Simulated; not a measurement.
# Ba vacancy in BaO: how the atoms around it move

A Ba vacancy in BaO, a crystal with space group Fm3̄m: charge state −1, in a supercell of 35 atoms whose total spin moment was set to 1 μB. The atoms were relaxed with r²SCAN.

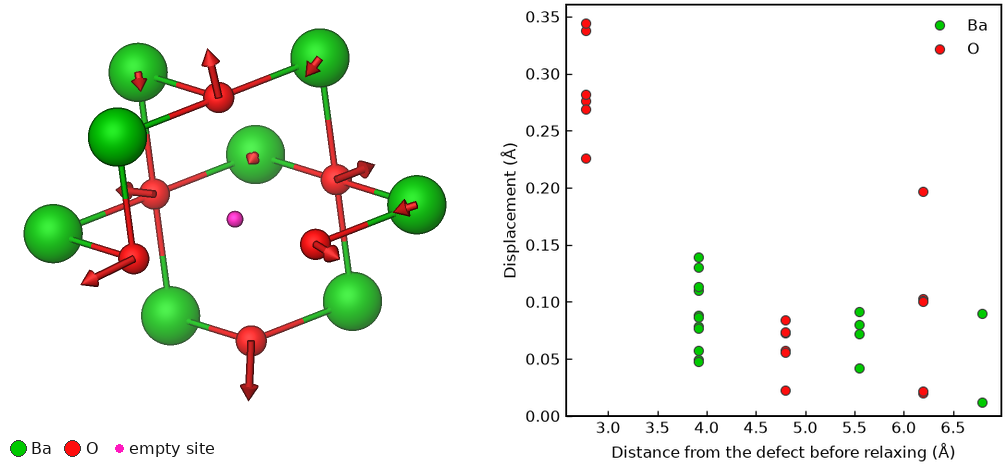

Left: the surroundings of the defect before relaxing, with arrows 4 times as long as the displacements. Right: how far each atom moves.

The nearest neighbours of the empty site are six O. Their distance from it grows from 2.77 to 3.06 Å on average. They don't all do so alike: afterwards they lie between 2.99 and 3.11 Å away. The largest displacement is 0.34 Å; beyond 3.9 Å, half the shortest distance between a defect and its periodic image, no atom moves by more than 0.20 Å.

Cost of the run (relaxation of atoms, r2SCAN, spin-polarised, Ba17O18, 35 atoms, charge -1, k-mesh 1×1×1, cutoff 500 eV): 3.4 min of wall time on 4 threads of Intel Xeon at 2.60GHz (Ice Lake), shared host.
